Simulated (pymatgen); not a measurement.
# V₂Cd₂O₇ seen with X-rays and with neutrons

V₂Cd₂O₇ in the monoclinic space group C2/m, with a = 7.063 Å, b = 9.065 Å, c = 5.007 Å and β = 103.1° (computed by DFT). Both patterns were computed from this one structure by kinematic theory, for Cu Kα radiation (1.5418 Å) and neutrons of 1.1545 Å (nuclear scattering alone). The axis Q = 4π sin θ/λ doesn’t depend on the wavelength, so lines of the same planes stand at the same place.

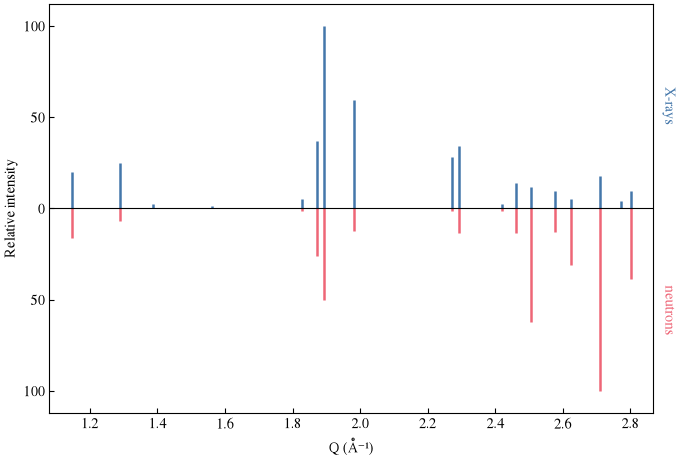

In the range that both cover, (021) (d = 3.320 Å) is the strongest line with X-rays and (131) (d = 2.317 Å) with neutrons. (131) goes from 18 % with X-rays to 100 % with neutrons. (021) goes from 100 % with X-rays to 50 % with neutrons. X-rays scatter from electrons, so Cd with 48 of them outweighs O with 8, and the atoms' scattering falls off towards high Q. Neutrons scatter from nuclei, without such a fall-off, and with scattering lengths that have nothing to do with the number of electrons: 4.9 fm for Cd, −0.4 fm for V and 5.8 fm for O. The negative sign of V means a phase opposite to that of the other nuclei. Both patterns are scaled to their strongest line in the range shown; lines under about 0.5 % are missing. Whether V₂Cd₂O₇ takes this structure at room conditions isn't tested here.

What the underlying runs cost (pymatgen, V2Cd2O7), all on 1 thread of Arm Neoverse N1, shared host:

| run | wall time |
| --- | --- |
| X-ray powder pattern | 2 s |
| neutron powder pattern | 2 s |
